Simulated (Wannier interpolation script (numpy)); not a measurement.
# The intrinsic spin Hall effect of W

Tungsten (W) (space group Im3̄m, No. 229), a = 3.165 Å. The sum runs over 138 × 138 × 138 k-points of a Wannier model, built from a PBE run with spin–orbit coupling in Quantum ESPRESSO on 6 × 6 × 6 points, with Fermi occupations at 300 K. In σ^z_xy the upper letter is the direction of the spin, the lower ones those of current and field. The unit, (ħ/e) S/cm, gives half the numbers of ħ/2e. In this cubic crystal one number holds for every such set of perpendicular axes, up to the sign.

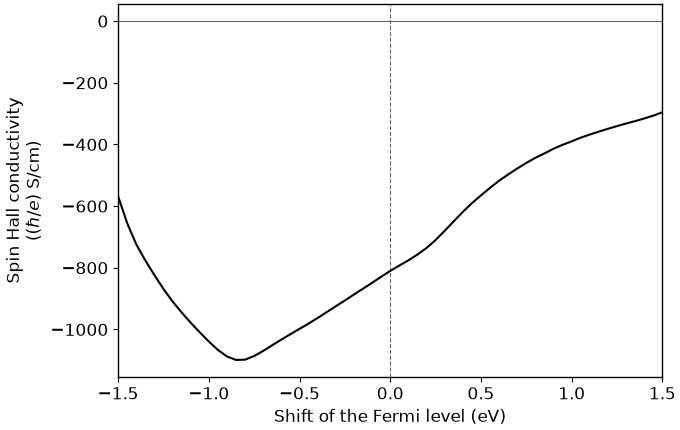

At the Fermi level the spin Hall conductivity is −810 (ħ/e) S/cm. Moving the Fermi level by 0.1 eV either way leaves it at −849 to −776 (ħ/e) S/cm. It keeps its sign over the range shown. The curve lies farthest from zero at −0.85 eV, with −1100 (ħ/e) S/cm. The unnamed code, with its own potentials, gives −820 (ħ/e) S/cm for the same cell. Across the transition series the intrinsic value tends to be negative up to about half filling of the d shell and positive beyond. W, with 6 valence electrons, follows that rule. The bands are held fixed while the Fermi level moves. Impurity scattering (skew scattering, side jump) isn't included.

Unless a measurement is named, the values are calculated.

Wall times in the study that this comes from, which may hold more runs than are used here (PBE, spin-orbit, W, 1 atom, cutoff 857.2 eV), on shared hosts:

| program | run | k-mesh | hardware | wall time |
| --- | --- | --- | --- | --- |
| Quantum ESPRESSO's pw.x | SCF | 9×9×9 | 4 MPI ranks of Arm Neoverse N1 | 18 s |
| Quantum ESPRESSO's pw.x | states at fixed density | 6×6×6 | 4 MPI ranks of Arm Neoverse N1 | 2.8 min |
| Wannier interpolation script | sums over meshes up to 138×138×138 | 6×6×6 | 4 threads of Arm Neoverse N1 | 62 s |

Each time is that of one step. Some steps read the files of earlier runs, which need not all be listed here.
